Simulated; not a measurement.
# How the lattice of BeSe takes up heat

BeSe, cubic, space group F4̄3m (No. 216), with a = 5.083 Å. The phonons behind the curve were computed with LDA from force constants that density-functional perturbation theory gave on 4 × 4 × 4 wavevectors, at the computed lattice constants.

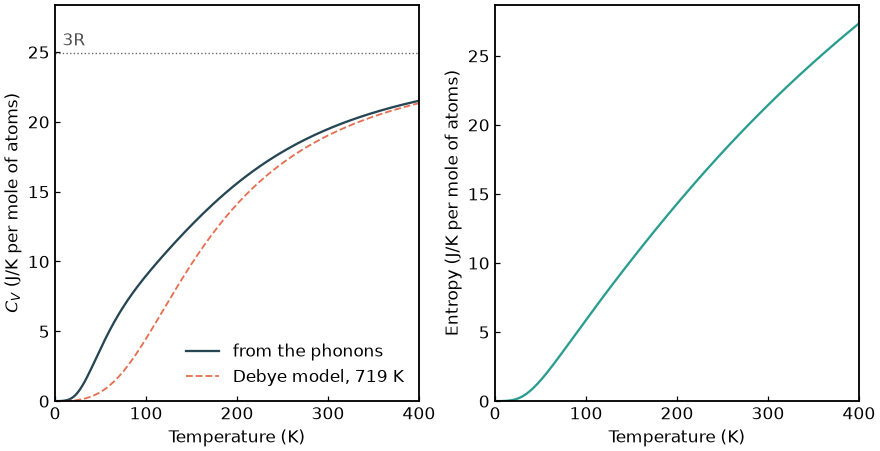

At 300 K the heat capacity is 19.5 J/K per mole of atoms, 78 % of the classical 3R = 24.9. It passes half of the classical value at 148 K. The highest phonon frequency is 622 cm⁻¹, which corresponds to 894 K: far below that temperature the stiffest modes are hardly excited. The dashed line is a Debye model with 719 K, taken from the second moment of the spectrum. It departs most near 85 K, where it is 4.7 J/K lower than the sum over the computed modes. The vibrational entropy at 300 K is 21.4 J/K per mole of atoms. All of this is harmonic, at constant volume.

Cost of the run (DFPT phonons, LDA, BeSe, 2 atoms, k-mesh 8×8×8, cutoff 420 eV, q-mesh 4×4×4): 2.2 min of wall time on 2 threads of Arm Neoverse V1, shared host.
